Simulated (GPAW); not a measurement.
**Optical response of MoSe2**

Aim: the dielectric function of MoSe2, and the optical constants that follow from it. The cell comes from an older database entry, whose edges can differ from later determinations, mostly by under a per cent.

Method: DFT, LDA, plane-wave PAW (GPAW data sets), scalar-relativistic, RPA, optical limit, in GPAW 26.7.0.

The database entry behind the starting cell has ideal inner coordinates that were not refined, so it need not match the best structure at ambient conditions.

## 1. The structure

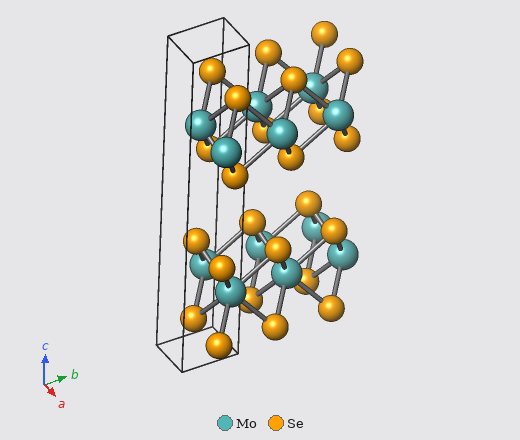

Start, viewed slightly off an axis; molybdenum teal, selenium orange. 2×3×1 cells are drawn.

## 2. Ground state

The self-consistent density comes first; it also tells whether there is a gap, which decides the occupations and the need for a Drude term.

This step: DFT, LDA, plane-wave PAW (GPAW data sets), scalar-relativistic, ground state (GPAW 26.7.0).

Input file gs.py:

```python
from ase import Atoms
from ase.dft.bandgap import bandgap
from gpaw import GPAW, PW, FermiDirac

atoms = Atoms(['Mo', 'Mo', 'Se', 'Se', 'Se', 'Se'],
              cell=[[3.288000000000, 0.000000000000, 0.000000000000],
                    [-1.644000000000, 2.847491527600, 0.000000000000],
                    [0.000000000000, 0.000000000000, 12.900000000000]],
              scaled_positions=[[0.666666666700, 0.333333333300, 0.750000000000],
                                [0.333333333300, 0.666666666700, 0.250000000000],
                                [0.666666666700, 0.333333333300, 0.375000000000],
                                [0.333333333300, 0.666666666700, 0.875000000000],
                                [0.666666666700, 0.333333333300, 0.125000000000],
                                [0.333333333300, 0.666666666700, 0.625000000000]],
              pbc=[True, True, True])
atoms.calc = GPAW(mode=PW(500), xc='LDA', kpts={'size': (9, 9, 2), 'gamma': True},
                  occupations=FermiDirac(0.05), maxiter=150, txt='gs.txt')
print('energy (eV)', atoms.get_potential_energy())
print('Fermi level (eV)', atoms.calc.get_fermi_level())
print('valence electrons', atoms.calc.get_number_of_electrons())
print('gap (eV)', bandgap(atoms.calc, output=None)[0])
print('direct gap (eV)', bandgap(atoms.calc, direct=True, output=None)[0])
atoms.calc.write('gs.gpw')
```

On the command line:

```console
$ OMP_NUM_THREADS=1 python gs.py
```

Numbers of over 12 decimals in the logs are rounded to 6 here.

Output:

```text
__  _  _
 | _ |_)|_||  |
 |__||  | ||/\| - 26.7.0

Versions:
  Python: 3.12.14
  ASE:    3.29.0
  Numpy:  2.5.5
  Scipy:  1.18.1
  Libxc:  7.0.0

Input parameters:
  mode=PW(ecut=500.0),
  kpts=MonkhorstPack(size=(9, 9, 2), gamma=True),
  maxiter=150,
  occupations=Occupations(name='fermi-dirac', width=0.05, fixmagmom=False),
  xc=XC(name='LDA')

Diagonalizing LCAO Hamiltonian
Converting LCAO to pw mode

        Se

           Mo

        Se

           Se

        Mo

           Se

Atoms  # Å, Bohr magnetons
|   | symbol |         x |        y |         z |    initial magnetic moments |
| 0 |     Mo |  1.644000 | 0.949164 |  9.675000 | ( 0.0000,  0.0000,  0.0000) |
| 1 |     Mo | -0.000000 | 1.898328 |  3.225000 | ( 0.0000,  0.0000,  0.0000) |
| 2 |     Se |  1.644000 | 0.949164 |  4.837500 | ( 0.0000,  0.0000,  0.0000) |
| 3 |     Se | -0.000000 | 1.898328 | 11.287500 | ( 0.0000,  0.0000,  0.0000) |
| 4 |     Se |  1.644000 | 0.949164 |  1.612500 | ( 0.0000,  0.0000,  0.0000) |
| 5 |     Se | -0.000000 | 1.898328 |  8.062500 | ( 0.0000,  0.0000,  0.0000) |

Unit cell  # Å
| periodic |         x |        y |         z |   lengths |     angles |
|      yes |  3.288000 | 0.000000 |  0.000000 |  3.288000 |  90.000000 |
|      yes | -1.644000 | 2.847492 |  0.000000 |  3.288000 |  90.000000 |
|      yes |  0.000000 | 0.000000 | 12.900000 | 12.900000 | 120.000000 |

Number of symmetries: 12
Symmetry operations  # r_c * U_cc + t_c -> r_c
|    | kind |            matrix            |
|  0 |  σ   |  1, 1, 0,  0,-1, 0,  0, 0, 1 |
|  1 |  S6  |  1, 1, 0, -1, 0, 0,  0, 0,-1 |
|  2 |  E   |  1, 0, 0,  0, 1, 0,  0, 0, 1 |
|  3 |  C2  |  1, 0, 0, -1,-1, 0,  0, 0,-1 |
|  4 |  C2  |  0, 1, 0,  1, 0, 0,  0, 0,-1 |
|  5 |  C3  |  0, 1, 0, -1,-1, 0,  0, 0, 1 |
|  6 |  S6  |  0,-1, 0,  1, 1, 0,  0, 0,-1 |
|  7 |  σ   |  0,-1, 0, -1, 0, 0,  0, 0, 1 |
|  8 |  σ   | -1, 0, 0,  1, 1, 0,  0, 0, 1 |
|  9 |  i   | -1, 0, 0,  0,-1, 0,  0, 0,-1 |
| 10 |  C3  | -1,-1, 0,  1, 0, 0,  0, 0, 1 |
| 11 |  C2  | -1,-1, 0,  0, 1, 0,  0, 0,-1 |

BZ-sampling:
  Number of BZ points: 162
  Number of IBZ points: 24

  Monkhorst-Pack size: [9, 9, 2]
  Monkhorst-Pack shift: [0.0, 0.0, 0.25]

K-points  # in reciprocal-cell coordinates
|     |                                coordinates |     weight |
|   0 | (  0.00000000,   0.00000000,   0.00000000) | 0.00617284 |
|   1 | (  0.00000000,   0.00000000,   0.50000000) | 0.00617284 |
|   2 | (  0.11111111,   0.00000000,   0.00000000) | 0.03703704 |
|   3 | (  0.11111111,   0.00000000,   0.50000000) | 0.03703704 |
|   4 | (  0.22222222,  -0.11111111,   0.00000000) | 0.03703704 |
|   5 | (  0.22222222,  -0.11111111,   0.50000000) | 0.03703704 |
|   6 | (  0.22222222,   0.00000000,   0.00000000) | 0.03703704 |
|   7 | (  0.22222222,   0.00000000,   0.50000000) | 0.03703704 |
|   8 | (  0.33333333,  -0.11111111,   0.00000000) | 0.07407407 |
|   9 | (  0.33333333,  -0.11111111,   0.50000000) | 0.07407407 |
| ... |                                            |            |
|  23 | (  0.44444444,   0.44444444,   0.50000000) | 0.03703704 |

Plane wave coefficients: 3114
Cutoff: 500.0 eV

Spin-components: 1 (collinear spins)
Bands:           36
Projectors:      32
Spin-degeneracy: 2
Datatype:        complex128

Parallelization:
  kpt:    1
  domain: 1
  band:   1

Density:
  Valence electrons: 52.0
  Components: 1
  Grid points: [18 18 70]
  Charge: 0.0  # |e|

Potential:
  Grid points: [18 18 70]

species:
  Mo:
    name:    Molybdenum
    id:
    Z:       42.0
    valence: 14
    core:    28
    charge:  0.0  # [|e|]
    compensation charges:
      type: gauss
      rc: 0.38  # [Å]
      lmax: 2
    cutoffs:
      filter: 2.16  # [Å]
      core: 1.42  # [Å]
    projectors
    | kind |    occ | energy [eV] | rcut [Å] |
    |   4s |  2.000 |     -64.384 |    1.238 |
    |   5s |  1.000 |      -4.319 |    1.238 |
    |   4p |  6.000 |     -38.595 |    1.296 |
    |   5p |  0.000 |      -1.161 |    1.296 |
    |   4d |  5.000 |      -3.933 |    1.296 |
    |    d |        |      23.278 |    1.296 |

    Using partial waves for Mo as LCAO basis

  Se:
    name:    Selenium
    id:
    Z:       34.0
    valence: 6
    core:    28
    charge:  0.0  # [|e|]
    compensation charges:
      type: gauss
      rc: 0.27  # [Å]
      lmax: 2
    cutoffs:
      filter: 1.77  # [Å]
      core: 2.67  # [Å]
    projectors
    | kind |    occ | energy [eV] | rcut [Å] |
    |   4s |  2.000 |     -17.472 |    0.847 |
    |   4p |  4.000 |      -6.656 |    1.005 |
    |    s |        |       9.739 |    0.847 |
    |    p |        |      20.555 |    1.005 |
    |    d |        |       0.000 |    0.847 |

    Using partial waves for Se as LCAO basis

Reference energy: -484108.320637  # eV

eigensolver:
  PPCG
  Converge bands: occupied
  niter=2

density mixing:
  MSR1-Mixer
  Pratt-step length: 0.05
  Maximum mixing coefficient: 0.75
  Old densities: 10
  SVD Regularization: 0.005
  Good broyden scale: 1.0
  Trust region scale: 1.0
  Backstep threshold: 4.0
  History deletion threshold: 6.0
  Fourier metric: weight=20.0, sigma=0.015

occupation numbers:
  Fermi-Dirac:
    width: 0.0500  # eV

poisson solver:
  ecut: 4000.0  # eV

xc functional:
  name: None

convergence criteria:
- Maximum [total energy] change in last 3 cyles: 0.0005 eV / valence electron
- Maximum integral of absolute [dens]ity change: 0.0001 electrons / valence electron
- Maximum integral of absolute [eigenst]ate change: 4e-08 eV^2 / valence electron
maximum number of iterations: 150

SCF iterations
|iter     |      energy | eigst |  dens |
|iter:   1||  -48.241352 | +0.26 |       |
|iter:   2||  -47.573595 | -1.48 | -1.05 |
|iter:   3||  -46.172496 | -1.22 | -1.11 |
|iter:   4||  -46.021884 | -1.88 | -1.48 |
|iter:   5||  -46.015446 | -2.84 | -1.88 |
|iter:   6||  -46.007681c| -3.33 | -2.18 |
|iter:   7||  -46.007690c| -5.00 | -3.10 |
|iter:   8||  -46.007692c| -5.93 | -3.58 |
|iter:   9||  -46.007692c| -7.06 | -4.40c|
|iter:  10||  -46.007692c| -7.55c| -5.14c|

Converged in 10 steps
SCF loop duration: 56.121 s (5.612 s/step)
Energy contributions relative to reference atoms: (reference = -484108.320637)

Energy contributions:
  Kinetic:          22.811944
  Coulomb:         -29.920846
  Zero:             -0.560449
  External:          0.000000
  Xc:              -38.338337
  Entropy:          -0.000010
  Spinorbit:         0.000000
  ----------------------------
  Free energy:     -46.007697
  Extrapolated:    -46.007692

dipole moment: (0.000025, 0.000043, 0.000197)  # |e|*Ang

Fermi level: 8.518
Eigenvalues  # (at kpt = [0.000, 0.000, 0.000])
| band index |      eig [eV] | occ [0-2] |
|          0 |       -53.036 |     2.000 |
|        ... |               |           |
|         18 |         5.233 |     2.000 |
|         19 |         6.287 |     2.000 |
|         20 |         6.287 |     2.000 |
|         21 |         6.326 |     2.000 |
|         22 |         6.326 |     2.000 |
|         23 |         7.048 |     2.000 |
|         24 |         7.289 |     2.000 |
|         25 |         8.159 |     1.998 |
|         26 |        10.545 |     0.000 |
|         27 |        10.545 |     0.000 |
|         28 |        10.594 |     0.000 |
|         29 |        10.594 |     0.000 |
|         30 |        10.827 |     0.000 |
|         31 |        10.827 |     0.000 |
|         32 |        11.002 |     0.000 |
|         33 |        11.002 |     0.000 |
|        ... |               |           |
|         35 |        13.647 |     0.000 |

Gap: 0.847 eV
Transition (v -> c):
  (s=0, k=0, n=25, [0.00, 0.00, 0.00]) -> (s=0, k=12, n=26, [0.33, 0.33, 0.00])
Direct/indirect transitions are different
Direct gap: 1.361 eV
Transition at: (s=0, k=12, n=25, [0.33, 0.33, 0.00])

--- standard output ---
energy (eV) -46.007692
Fermi level (eV) 8.517524
valence electrons 52.0
gap (eV) 0.847043
direct gap (eV) 1.360876
```

Wall time 62 s (1 thread of Arm Neoverse V1, shared host); peak memory 0.22 GiB.

Read-outs, printed or worked out from the files:

- energy: -46.01 eV
- Fermi energy: 8.518 eV
- gap on the k-mesh: 0.8470 eV
- direct gap on the mesh: 1.361 eV
- electrons: 52

There is a gap, 0.85 eV on this mesh (points off the mesh can give less), so no carriers' term is needed.

## 3. Bands for the response

At the fixed density, many empty bands are solved on the mesh of the response, since the spectrum sums over them.

This step: DFT, LDA, plane-wave PAW (GPAW data sets), scalar-relativistic, bands at fixed density (GPAW 26.7.0).

Input file nscf.py:

```python
from ase.dft.bandgap import bandgap
from gpaw import GPAW, FermiDirac

calc = GPAW('gs.gpw').fixed_density(kpts={'size': (12, 12, 3), 'gamma': True}, nbands=86, convergence={'bands': 80},
                                    occupations=FermiDirac(0.001), txt='nscf.txt')
print('gap (eV)', bandgap(calc, output=None)[0])
print('direct gap (eV)', bandgap(calc, direct=True, output=None)[0])
print('top band over the Fermi level (eV)', min(calc.get_eigenvalues(kpt=k)[79] for k in range(len(calc.get_ibz_k_points()))) - calc.get_fermi_level())
calc.write('full.gpw', mode='all')
```

On the command line:

```console
$ OMP_NUM_THREADS=1 python nscf.py
```

Output:

```text
Diagonalizing LCAO Hamiltonian
Converting LCAO to pw mode
convergence criteria:
- Maximum integral of absolute [eigenst]ate change: 4e-08 eV^2 / valence electron
maximum number of iterations: 150

SCF iterations
|iter     |      energy | eigst |  dens |
|iter:   1||             | +3.40 |       |
|iter:   2||             | +2.21 |       |
|iter:   3||             | +1.33 |       |
|iter:   4||             | +0.49 |       |
|iter:   5||             | -0.17 |       |
|iter:   6||             | -0.75 |       |
|iter:   7||             | -1.25 |       |
|iter:   8||             | -1.73 |       |
|iter:   9||             | -2.24 |       |
|iter:  10||             | -2.72 |       |
|iter:  11||             | -3.21 |       |
|iter:  12||             | -3.69 |       |
|iter:  13||             | -4.18 |       |
|iter:  14||             | -4.69 |       |
|iter:  15||             | -5.21 |       |
|iter:  16||             | -5.73 |       |
|iter:  17||             | -6.22 |       |
|iter:  18||             | -6.69 |       |
|iter:  19||             | -7.10 |       |
|iter:  20||             | -7.45c|       |
SCF steps: 20
  __  _  _
 | _ |_)|_||  |
 |__||  | ||/\| - 26.7.0

Versions:
  Python: 3.12.14
  ASE:    3.29.0
  Numpy:  2.5.5
  Scipy:  1.18.1
  Libxc:  7.0.0

Input parameters:
  mode=PW(ecut=500.0),
  convergence={'bands': 80},
  gpts=array([18, 18, 70]),
  kpts=MonkhorstPack(size=(12, 12, 3), gamma=True),
  maxiter=150,
  nbands=86,
  occupations=Occupations(name='fermi-dirac', width=0.001, fixmagmom=False),
  parallel={},
  xc=XC(name='LDA')

--- standard output ---
gap (eV) 0.822362
direct gap (eV) 1.360876
top band over the Fermi level (eV) 24.577273
```

Wall time 9.2 min (1 thread); peak memory 0.44 GiB.

Read-outs, printed or worked out from the files:

```
gap on the k-mesh : 0.8224 eV
```

## 4. Dielectric function, RPA

Local fields let the induced charge screen the field inside the cell, which as a rule lowers ε, most along directions where the density is uneven.

This step: DFT, LDA, plane-wave PAW (GPAW data sets), scalar-relativistic, RPA, optical limit (GPAW 26.7.0).

Input file df.py:

```python
from gpaw.response.df import DielectricFunction

df = DielectricFunction('full.gpw', frequencies={'type': 'nonlinear', 'domega0': 0.03, 'omega2': 8},
                        ecut=50,
                        eta=0.15,
                        nbands=80,
                        txt='df.txt')
for direction in ['x', 'z']:
    df.get_dielectric_function(xc='RPA', direction=direction, filename=f'df_{direction}.csv')
```

On the command line:

```console
$ OMP_NUM_THREADS=1 python df.py
```

Output:

```text
Using integrator: PointIntegrator
NonLinearFrequencyDescriptor(from 0.000 to 89.005 eV, 530 points)
Nonperiodic BCs:  [False False False]
Using integrator: PointIntegrator
NonLinearFrequencyDescriptor(from 0.000 to 89.005 eV, 530 points)
Nonperiodic BCs:  [False False False]

Calculating chi0 body with:
    Ground state adapter containing:
    Number of spins: 1
    Number of kpoints: 432
    Number of irreducible kpoints: 50
    Number of completely occupied states: 26
    Number of partially occupied states: 26

    Linear response parametrization:
    q_c: [0.0, 0.0, 0.0]
    Number of frequency points: 530
    Planewave cutoff: 50.0
    Number of bands: 80
    Number of planewaves: 81
    Broadening (eta): 0.15

Integrating chi0 body.

Symmetries of q_c:
    Direct symmetries (Uq -> q): 12
    Indirect symmetries (TUq -> q): 0
In total 12 allowed symmetries.

50 groups of equivalent kpoints. 88.425926% reduction.

Integral kind: spectral function

Calculating chi0 optical extensions with:
    Ground state adapter containing:
    Number of spins: 1
    Number of kpoints: 432
    Number of irreducible kpoints: 50
    Number of completely occupied states: 26
    Number of partially occupied states: 26

    Linear response parametrization:
    Number of frequency points: 530
    Planewave cutoff: 50.0
    Number of bands: 80
    Number of planewaves: 81
    Broadening (eta): 0.15
Integrating chi0 head and wings.

Symmetries of q_c:
    Direct symmetries (Uq -> q): 12
    Indirect symmetries (TUq -> q): 0
In total 12 allowed symmetries.

50 groups of equivalent kpoints. 88.425926% reduction.

Integral kind: spectral function wings
```

The job ended after 81 s (1 thread; peak memory 0.42 GiB).

This step gave:

| Item | Value |
| --- | --- |
| electronic dielectric constant ε∞, mean over x, y and z (by symmetry where fewer were run) | 12.43 |
| main peak of Im epsilon, first axis | 2.787 eV |

The Im ε has structure finer than the step of the table below, so its rows give means over 1 eV, whole bins alone (the curve runs from 0 to 14.0 eV). Peaks (eV: height): E ∥ x 2.8: 22.1; E ∥ z 2.4: 6.91, 7.4: 5.86, 9.4: 7.31.

Values under the direct gap are tails of Lorentzian lines. Table of Im ε by photon energy; means over each step:

| photon energy (eV) | E ∥ x | E ∥ z |
| --- | --- | --- |
| 1 | 1.27 | 0.181 |
| 2 | 9.71 | 3.02 |
| 3 | 19.1 | 4.45 |
| 4 | 14.4 | 3.38 |
| 5 | 10.1 | 2.85 |
| 6 | 6.95 | 3.28 |
| 7 | 4.01 | 4.66 |
| 8 | 2.53 | 4.48 |
| 9 | 3.31 | 6.61 |
| 10 | 4.03 | 5.78 |
| 11 | 3.54 | 5.04 |
| 12 | 2.35 | 3.33 |
| 13 | 1.96 | 2.04 |

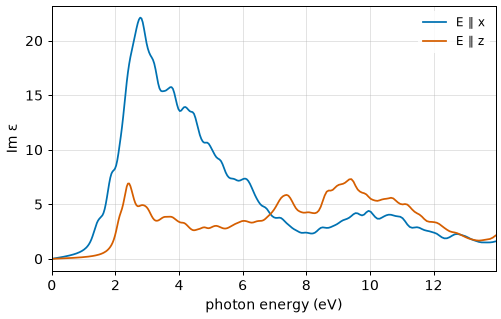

Im ε, plotted against photon energy.

Re ε against photon energy:

| photon energy (eV) | E ∥ x | E ∥ z |
| --- | --- | --- |
| 0 | 15.2 | 6.94 |
| 1 | 17.2 | 7.39 |
| 2 | 21.1 | 10.4 |
| 3 | 6.73 | 4.60 |
| 4 | 1.32 | 4.03 |
| 5 | -2.05 | 4.57 |
| 6 | -1.94 | 4.71 |
| 7 | -2.16 | 5.37 |
| 8 | -0.470 | 3.47 |
| 9 | 0.884 | 3.13 |
| 10 | -0.254 | 0.198 |
| 11 | -1.34 | -0.756 |
| 12 | -1.28 | -1.31 |
| 13 | -1.11 | -1.09 |

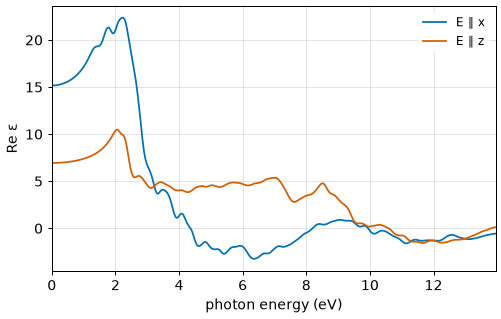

Re ε, plotted against photon energy.

Values under the direct gap are tails of Lorentzian lines. Table of Im ε, E ∥ x by photon energy; read off at these points:

| photon energy (eV) | without local fields | with local fields |
| --- | --- | --- |
| 0.0 | 0 | 0 |
| 1.0 | 0.927 | 0.823 |
| 2.0 | 9.65 | 8.38 |
| 2.7 | 22.3 | 21.6 |
| 2.8 | 22.4 | 22.1 |
| 3.0 | 19.1 | 19.5 |
| 4.0 | 13.8 | 13.6 |
| 5.0 | 11.0 | 10.2 |
| 6.0 | 7.70 | 7.29 |
| 7.0 | 3.85 | 3.79 |
| 8.0 | 2.42 | 2.40 |
| 9.0 | 3.66 | 3.25 |
| 10.0 | 5.12 | 4.35 |
| 11.0 | 4.34 | 3.78 |
| 12.0 | 2.78 | 2.41 |
| 13.0 | 2.39 | 2.08 |

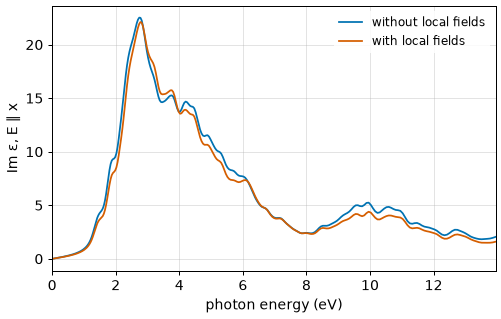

Im ε, E ∥ x against photon energy.

The loss function −Im 1/ε at q → 0 has structure finer than the step of the table below, so its rows give means over 1 eV, whole bins alone (the curve runs from 0 to 14.0 eV). Peaks (eV: height): E ∥ x 8.2: 0.430, 12.5: 0.446; E ∥ z 13.5: 0.565.

Values under the direct gap are tails of Lorentzian lines. Loss function −Im 1/ε at q → 0 against energy loss; means over each step:

| energy loss (eV) | E ∥ x | E ∥ z |
| --- | --- | --- |
| 1 | 0.00375 | 0.00313 |
| 2 | 0.0165 | 0.0283 |
| 3 | 0.0447 | 0.0999 |
| 4 | 0.0685 | 0.117 |
| 5 | 0.0957 | 0.101 |
| 6 | 0.127 | 0.0985 |
| 7 | 0.193 | 0.101 |
| 8 | 0.365 | 0.138 |
| 9 | 0.292 | 0.122 |
| 10 | 0.247 | 0.173 |
| 11 | 0.255 | 0.192 |
| 12 | 0.341 | 0.254 |
| 13 | 0.408 | 0.411 |

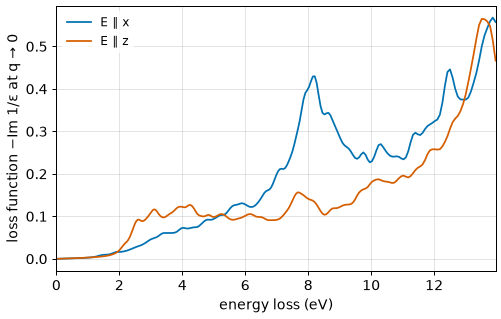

Loss function −Im 1/ε at q → 0 against energy loss.

The reflectivity at normal incidence has structure finer than the step of the table below, so its rows give means over 0.5 eV, whole bins alone (the curve runs from 0 to 14.0 eV). Peaks (eV: height): E ∥ x 2.82: 50.5, 6.39: 49.0, 11.18: 39.4, 13.17: 37.8; E ∥ z 2.36: 31.1, 7.38: 26.4, 9.48: 34.1, 12.34: 39.0.

The reflectivity at normal incidence by photon energy; means over each step:

| photon energy (eV) | E ∥ x (%) | E ∥ z (%) |
| --- | --- | --- |
| 0.5 | 35.6 | 20.5 |
| 1.0 | 37.5 | 21.4 |
| 1.5 | 40.5 | 23.5 |
| 2.0 | 43.9 | 28.1 |
| 2.5 | 48.6 | 28.0 |
| 3.0 | 49.3 | 22.5 |
| 3.5 | 46.3 | 20.4 |
| 4.0 | 46.4 | 18.7 |
| 4.5 | 47.9 | 16.8 |
| 5.0 | 46.8 | 17.7 |
| 5.5 | 45.9 | 18.0 |
| 6.0 | 44.7 | 19.4 |
| 6.5 | 47.9 | 19.9 |
| 7.0 | 44.0 | 23.6 |
| 7.5 | 40.0 | 24.9 |
| 8.0 | 27.0 | 21.1 |
| 8.5 | 19.8 | 24.5 |
| 9.0 | 20.3 | 29.3 |
| 9.5 | 24.8 | 32.9 |
| 10.0 | 29.3 | 31.7 |
| 10.5 | 30.3 | 32.0 |
| 11.0 | 36.6 | 35.4 |
| 11.5 | 36.5 | 38.1 |
| 12.0 | 37.5 | 37.3 |
| 12.5 | 32.4 | 37.9 |
| 13.0 | 35.8 | 35.2 |
| 13.5 | 34.8 | 25.3 |

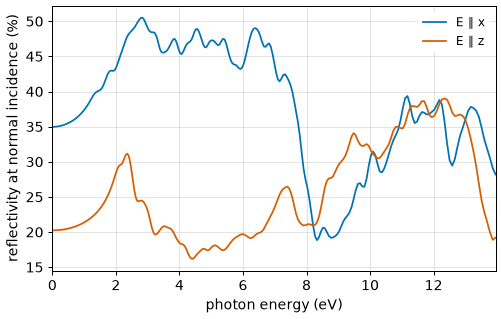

Reflectivity at normal incidence, plotted against photon energy.

At chosen wavelengths:

| wavelength (nm) | n x | k x | R (%) x | 1/α x | n z | k z | R (%) z | 1/α z |
| --- | --- | --- | --- | --- | --- | --- | --- | --- |
| 1550 | 4.04 | 0.065 | 36.4 | 1.9 µm | 2.69 | 0.021 | 20.9 | 5.9 µm |
| 800 | 4.45 | 0.431 | 40.4 | 148 nm | 2.89 | 0.079 | 23.6 | 808 nm |
| 532 | 4.92 | 1.576 | 47.6 | 27 nm | 3.18 | 0.992 | 31.1 | 43 nm |
| 405 | 3.62 | 2.614 | 48.6 | 12 nm | 2.30 | 0.953 | 22.0 | 34 nm |
| 365 | 3.16 | 2.467 | 46.0 | 12 nm | 2.34 | 0.769 | 20.3 | 38 nm |
| 308 | 2.74 | 2.469 | 45.4 | 9.9 nm | 2.15 | 0.778 | 18.4 | 31 nm |
| 248 | 2.05 | 2.498 | 47.3 | 7.9 nm | 2.23 | 0.643 | 17.8 | 31 nm |

Below the direct gap, k and the depth come from the tails of the Lorentzian lines, not from transitions.

Rows near the edge hang on the gap, which this functional as a rule makes too small, and phonon-assisted absorption is left out.

## 5. Outcome

* electronic dielectric constant ε∞, mean over x, y and z (by symmetry where fewer were run) (RPA): 12.4
* main peak of Im epsilon, first axis: 2.79 eV

In words: At this level (LDA, RPA) MoSe2 has a mean ε∞ = 12.4 and n = 4.04 at 1550 nm (E ∥ x), and Im ε peaks at 2.8 eV (E ∥ x). On the mesh the gap is 0.82 eV and the least direct gap 1.36 eV, so on this mesh the band edges lie at different points. Local fields change the static value along x from 15.99 to 15.17 (-5 %). Distinct maxima of Im ε, read by a parabola through the highest points, lie at 2.79 eV (22) and 9.96 eV (4.4) for E ∥ x. The static values by axis are 15.17 (x), 6.94 (z). Excitons and phonon-assisted transitions are missing; LDA gaps are as a rule too small, which pulls the onset down and ε∞ up. The sum runs over mesh points, so small or evenly spaced maxima can still be ripples of the mesh. In this version of GPAW the matrix elements of the optical limit are incomplete, which can lower ε − 1 by up to a tenth where first-row anions or d states rule, and shift it by more in d metals.

[Machine, clock and banner lines and Python warnings are left out of the logs.]

[Logs are printed without paths, hosts, clocks, repeated set-up lines and the standing remarks that a program may print on its own settings, such as how far it seeks lower states.]

[Hosts, paths, dates, database ids (printed as entryN), source tags and the programs' standing remarks are cut or masked in the printed files.]
